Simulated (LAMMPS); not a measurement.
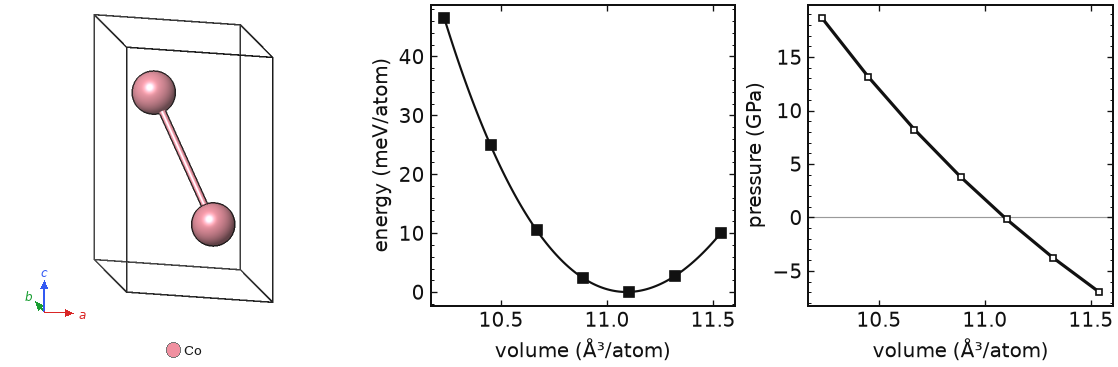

Figure. Energy and pressure against volume for Co, space group P-3m1 (No. 164). The conventional cell is drawn beside the plot.

A third-order Birch–Murnaghan fit gives V0 = 11.09 Å³/atom, B0 = 193 GPa and B′ = 4.5. The energy is 46.50 meV/atom at volume 10.23 Å³/atom and 10.08 meV/atom at 11.54 Å³/atom; the lowest computed point is at volume 11.10 Å³/atom (0.01 meV/atom), in a single well. The pressure falls from 18.64 GPa at volume 10.23 Å³/atom to −6.98 GPa at 11.54 Å³/atom, and changes sign near 11.09 Å³/atom.

Calculation (LAMMPS 22 Jul 2025 update 4): interatomic potential or force field; energies at scaled volumes of the given cell, shape and fractions fixed unless a setting frees them, counted from the fit's minimum, third-order Birch-Murnaghan fit.

```json
{"setting": "method", "value": "2NN MEAM"}
{"setting": "potentials", "value": "MoCoNiVFeAlCr_2nn.meam"}
```

Starting cell:
```cif
data_structure
_symmetry_space_group_name_H-M 'P 1'
_symmetry_Int_Tables_number 1
_cell_length_a 2.4874
_cell_length_b 2.4874
_cell_length_c 4.0633
_cell_angle_alpha 90.000
_cell_angle_beta 90.000
_cell_angle_gamma 120.000
_cell_volume 21.77
loop_
_atom_site_label
_atom_site_type_symbol
_atom_site_fract_x
_atom_site_fract_y
_atom_site_fract_z
_atom_site_occupancy
Co1 Co 0.33333 0.66667 0.74014 1
Co2 Co 0.66667 0.33333 0.25986 1
```

Limits of the calculation: shape and atomic fractions are frozen while scaling, which makes layered, chain and framework solids too stiff.

Input of the run:
```
units metal
atom_style atomic
boundary p p p
atom_modify map array
read_data data.Co
pair_style meam
pair_coeff * * library_2nn.meam Mo Co Ni V Fe Al Cr MoCoNiVFeAlCr_2nn.meam Co
neighbor 2.0 bin
neigh_modify every 1 delay 0 check yes one 10000 page 200000
thermo_style custom step temp pe ke etotal press pxx pyy pzz pyz pxz pxy lx ly lz xy xz yz fmax
thermo_modify norm no format float %.10g
thermo 1
dump d all custom 1 dump.txt id type xsu ysu zsu fx fy fz
dump_modify d sort id format float %.9g
run 0
undump d
thermo 0
thermo_style custom step pe press vol pxx pyy pzz pyz pxz pxy fmax
thermo_modify norm no format float %.10g
change_box all x scale 0.979586108716 y scale 0.979586108716 z scale 0.979586108716 xy final $(xy*0.979586108716) xz final $(xz*0.979586108716) yz final $(yz*0.979586108716) remap units box
run 0
print "eos $(vol/atoms:%.8f) $(pe/atoms:%.9f) $(press:%.4f)"
change_box all x scale 1.007042485551 y scale 1.007042485551 z scale 1.007042485551 xy final $(xy*1.007042485551) xz final $(xz*1.007042485551) yz final $(yz*1.007042485551) remap units box
run 0
print "eos $(vol/atoms:%.8f) $(pe/atoms:%.9f) $(press:%.4f)"
change_box all x scale 1.006896769663 y scale 1.006896769663 z scale 1.006896769663 xy final $(xy*1.006896769663) xz final $(xz*1.006896769663) yz final $(yz*1.006896769663) remap units box
run 0
print "eos $(vol/atoms:%.8f) $(pe/atoms:%.9f) $(press:%.4f)"
change_box all x scale 1.006756961724 y scale 1.006756961724 z scale 1.006756961724 xy final $(xy*1.006756961724) xz final $(xz*1.006756961724) yz final $(yz*1.006756961724) remap units box
run 0
print "eos $(vol/atoms:%.8f) $(pe/atoms:%.9f) $(press:%.4f)"
change_box all x scale 1.006622709560 y scale 1.006622709560 z scale 1.006622709560 xy final $(xy*1.006622709560) xz final $(xz*1.006622709560) yz final $(yz*1.006622709560) remap units box
run 0
print "eos $(vol/atoms:%.8f) $(pe/atoms:%.9f) $(press:%.4f)"
change_box all x scale 1.006493688448 y scale 1.006493688448 z scale 1.006493688448 xy final $(xy*1.006493688448) xz final $(xz*1.006493688448) yz final $(yz*1.006493688448) remap units box
run 0
print "eos $(vol/atoms:%.8f) $(pe/atoms:%.9f) $(press:%.4f)"
change_box all x scale 1.006369598483 y scale 1.006369598483 z scale 1.006369598483 xy final $(xy*1.006369598483) xz final $(xz*1.006369598483) yz final $(yz*1.006369598483) remap units box
run 0
print "eos $(vol/atoms:%.8f) $(pe/atoms:%.9f) $(press:%.4f)"
```

Run as:
```bash
lmp -in in.lammps -log none -nocite
```

The LAMMPS run behind this needed 0.19 s of wall time on one thread of Arm Neoverse V1. The host was shared, so the time is rough.
